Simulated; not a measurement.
**The cluster CdF₂: single points with varied inputs**

Aim: run the cluster CdF₂ under a spread of inputs, and see what each costs and gives.

The runs use an electronic-structure code, Gaussian basis; the settings change from run to run.

### 1 The relaxed structure

The structure was relaxed beforehand with r2SCAN-D4 in a triple-zeta def2 set. Cd takes a core potential in def2 sets; no spin-orbit term is included.

3 atoms, charge 0, spin multiplicity 1.

Atoms are counted from 1 here; the program's logs count them from 0.

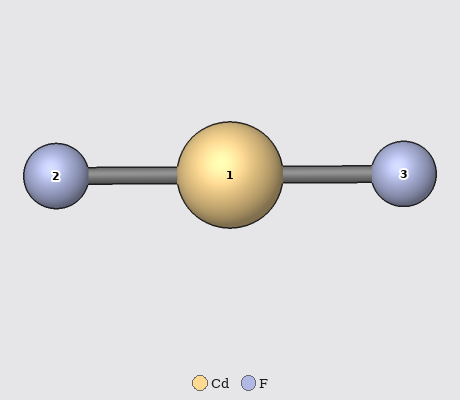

The structure; cadmium orange, fluorine light blue; atoms are numbered from 1 in the order of the file.

### 2 wPBEh/def2-SVPD

Set apart from the defaults: unrestricted orbitals, coordinates scaled by 1.05, finite nuclei.

Contents of in.yaml:

```yaml
crystal:
  periodic: [false, false, false]
  atoms:
    - {symbol: Cd, position_ang: [0.000132, 0.000097, 0.000103]}
    - {symbol: F, position_ang: [1.445668, -1.091999, -0.884959]}
    - {symbol: F, position_ang: [-1.445800, 1.091903, 0.884866]}
basis:
  gaussian: {orbitals: def2-SVPD, nuclear_model: gaussian}
magnetization: {spin_polarized: true, initial_magnetization: 0}
hamiltonian: {xc: {name: wPBEh}}
```

Started as:

```bash
> dft run in.yaml --threads 2 --pin off --events-out ev --progress --plain --max-ram 4352MiB
```

The program printed:

```text
Functional definition: wPBEh
  name "wPBEh"
  cite "Heyd, Scuseria & Ernzerhof, J. Chem. Phys. 118, 8207 (2003) doi:10.1063/1.1564060"
  cite "Krukau, Vydrov, Izmaylov & Scuseria, J. Chem. Phys. 125, 224106 (2006) doi:10.1063/1.2404663"
  cite "Heyd & Scuseria, J. Chem. Phys. 120, 7274 (2004) doi:10.1063/1.1668634"
  cite "Ernzerhof & Perdew, J. Chem. Phys. 109, 3313 (1998) doi:10.1063/1.476928"
  cite "Perdew, Burke & Ernzerhof, Phys. Rev. Lett. 77, 3865 (1996) doi:10.1103/PhysRevLett.77.3865"
  parent pbe
  parameter a = 0.25
  parameter omega = 0.11/bohr
  exchange = wpbe_x - a*pbe_x_sr(omega) + a*exact_x_sr(omega)
  correlation = pbe_c
717 factors; their error is unknown
63 factors; integrals over basis functions are off by at most 5.0e-6 eV
mean field evaluation 1: about -9982.9772 eV, gradient 4.3e1 eV
mean field evaluation 2: about -9930.7521 eV, gradient 1.3e2 eV
mean field evaluation 4: about -9989.6116 eV, gradient 2.2e0 eV
mean field evaluation 8: about -9989.7967 eV, gradient 2.3e-2 eV
mean field -9989.79667521 eV, -367.1182564867 hartree, gradient 9.3e-6 eV, S^2 0.000000; 0 other end points of the search recorded, 0 dependent functions left out
reference -9989.79671531 eV, -367.1182579602 hartree; 19, 19 occupied and 61, 61 virtual orbitals, 717 factors
Total energy: -9989.79671531 eV, -367.1182579602 hartree
```

Wall time 1.6 s (2 threads of Arm Neoverse V2, shared host).

⟨S²⟩ 0.000.

### 3 PBE/def2-mTZVPP

Set apart from the defaults: multiplicity 3.

Contents of in.yaml:

```yaml
crystal:
  periodic: [false, false, false]
  atoms:
    - {symbol: Cd, position_ang: [0.000126, 0.000092, 0.000098]}
    - {symbol: F, position_ang: [1.376827, -1.039999, -0.842818]}
    - {symbol: F, position_ang: [-1.376953, 1.039908, 0.842729]}
basis:
  gaussian: {orbitals: def2-mTZVPP}
magnetization: {spin_polarized: true, initial_magnetization: 2}
hamiltonian: {xc: {name: PBE}}
```

Launched as before.

The program printed, cut to the lines that bear on the results:

```text
Functional definition: PBE
  name "PBE"
  cite "Perdew, Burke & Ernzerhof, Phys. Rev. Lett. 77, 3865 (1996) doi:10.1103/PhysRevLett.77.3865"
  parent pbe
[...]
673 factors; their error is unknown
[...]
mean field -9992.16878948 eV, -367.2054300780 hartree, gradient 2.6e-6 eV, S^2 2.002576; 11 other end points of the search recorded, 0 dependent functions left out
reference -9992.16883745 eV, -367.2054318411 hartree; 20, 18 occupied and 61, 63 virtual orbitals, 673 factors
Total energy: -9992.16883745 eV, -367.2054318411 hartree
```

Run time: 17 s. Hardware: 2 threads of Arm Neoverse V2, shared host.

⟨S²⟩ 2.003.

### 4 SVWN5/def2-SVP

in.yaml: that of step 3 with these lines changed.

```diff
@@ -7,4 +7,4 @@
 basis:
-  gaussian: {orbitals: def2-mTZVPP}
-magnetization: {spin_polarized: true, initial_magnetization: 2}
-hamiltonian: {xc: {name: PBE}}
+  gaussian: {orbitals: def2-SVP}
+hamiltonian: {xc: {name: SVWN5}}
+output: {forces: true}
```

Launched as before.

The program printed, cut to the lines that bear on the results:

```text
Functional definition: SVWN5
  name "SVWN5"
  cite "Dirac, Proc. Camb. Phil. Soc. 26, 376 (1930) doi:10.1017/S0305004100016108"
  cite "Slater, Phys. Rev. 81, 385 (1951) doi:10.1103/PhysRev.81.385"
  cite "Vosko, Wilk & Nusair, Can. J. Phys. 58, 1200 (1980) doi:10.1139/p80-159"
[...]
604 factors; their error is unknown
[...]
mean field -9951.83578935 eV, -365.7232196620 hartree, gradient 5.2e-5 eV, S^2 0.000000; 0 other end points of the search recorded, 0 dependent functions left out
[...]
reference -9951.83582662 eV, -365.7232210318 hartree; 19, 19 occupied and 40, 40 virtual orbitals, 604 factors
Total energy: -9951.83582662 eV, -365.7232210318 hartree
Atom 0 at     0.000126     0.000092     0.000098 Å, force    -0.000511    -0.000368    -0.000382 eV/Å
Atom 1 at     1.376827    -1.039999    -0.842818 Å, force    -0.444724     0.336273     0.272556 eV/Å
Atom 2 at    -1.376953     1.039908     0.842729 Å, force     0.445235    -0.335905    -0.272174 eV/Å
Dipole moment:     0.000145     0.000104     0.000108 e Å
```

Run time: 0.4 s. Hardware: 2 threads of Arm Neoverse V2, shared host.

Largest force 0.621 eV/Å, dipole 0.00 D.

### 5 r2SCANh/def2-SVP

Options: D3(BJ) dispersion.

in.yaml: that of step 4 with these lines changed.

```diff
@@ -8,3 +8,2 @@
   gaussian: {orbitals: def2-SVP}
-hamiltonian: {xc: {name: SVWN5}}
-output: {forces: true}
+hamiltonian: {xc: {name: r2SCANh}, dispersion: d3bj}
```

Launched as before.

The program printed, cut to the lines that bear on the results:

```text
Warning: the engine holds no damping parameters fitted to this dispersion correction and functional, so the run takes those fitted to r2scanh beside the three-body term, which d3bj leaves out (hamiltonian.dispersion, under Limitations)
Functional definition: r2SCANh
  name "r2SCANh"
  cite "Bursch, Neugebauer, Ehlert & Grimme, J. Chem. Phys. 156, 134105 (2022) doi:10.1063/5.0086040"
  cite "Furness, Kaplan, Ning, Perdew & Sun, J. Phys. Chem. Lett. 11, 8208 (2020) doi:10.1021/acs.jpclett.0c02405"
  cite "Furness, Kaplan, Ning, Perdew & Sun, J. Phys. Chem. Lett. 11, 9248 (2020) doi:10.1021/acs.jpclett.0c03077"
  parent r2scan
[...]
584 factors; integrals over basis functions are off by at most 6.2e-4 eV
[...]
mean field -9992.56768396 eV, -367.2200891797 hartree, gradient 3.1e-5 eV, S^2 0.000000; 0 other end points of the search recorded, 0 dependent functions left out
reference -9992.56769647 eV, -367.2200896397 hartree; 19, 19 occupied and 40, 40 virtual orbitals, 584 factors
Total energy: -9992.57501854 eV, -367.2203587208 hartree
```

Wall time 1.5 s (2 threads of Arm Neoverse V2, shared host).

### 6 All runs side by side

```
           level  charge  multiplicity  geometry  functions  energy (eV)   time
 wPBEh/def2-SVPD       0             1    scaled         80    -9989.797  1.6 s
 PBE/def2-mTZVPP       0             3   relaxed         81    -9992.169   17 s
  SVWN5/def2-SVP       0             1   relaxed         59    -9951.836  0.4 s
r2SCANh/def2-SVP       0             1   relaxed         59    -9992.575  1.5 s
```

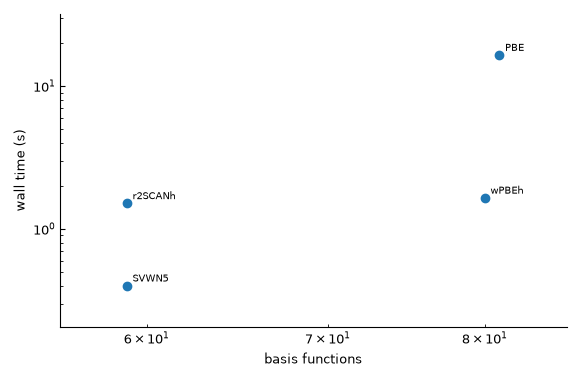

Wall time against the number of basis functions (shared host).

### 7 Results

| quantity | value |
| --- | --- |
| runs | 4 |
| quickest | SVWN5/def2-SVP, 0.4 s |
| slowest | PBE/def2-mTZVPP, 17 s |
| spread of total energies, same state and geometry | 40.7 eV |

Run time spans a factor of 41, from SVWN5/def2-SVP to PBE/def2-mTZVPP. The jobs differ in tasks and options as well as level. Total energies at one charge and spin differ by 41 eV between levels, so only differences within one level mean anything. At the r2SCAN-D4/def2-TZVP geometry and in the same state, runs without warnings or point charges leave forces up to 0.62 eV/Å (SVWN5/def2-SVP).
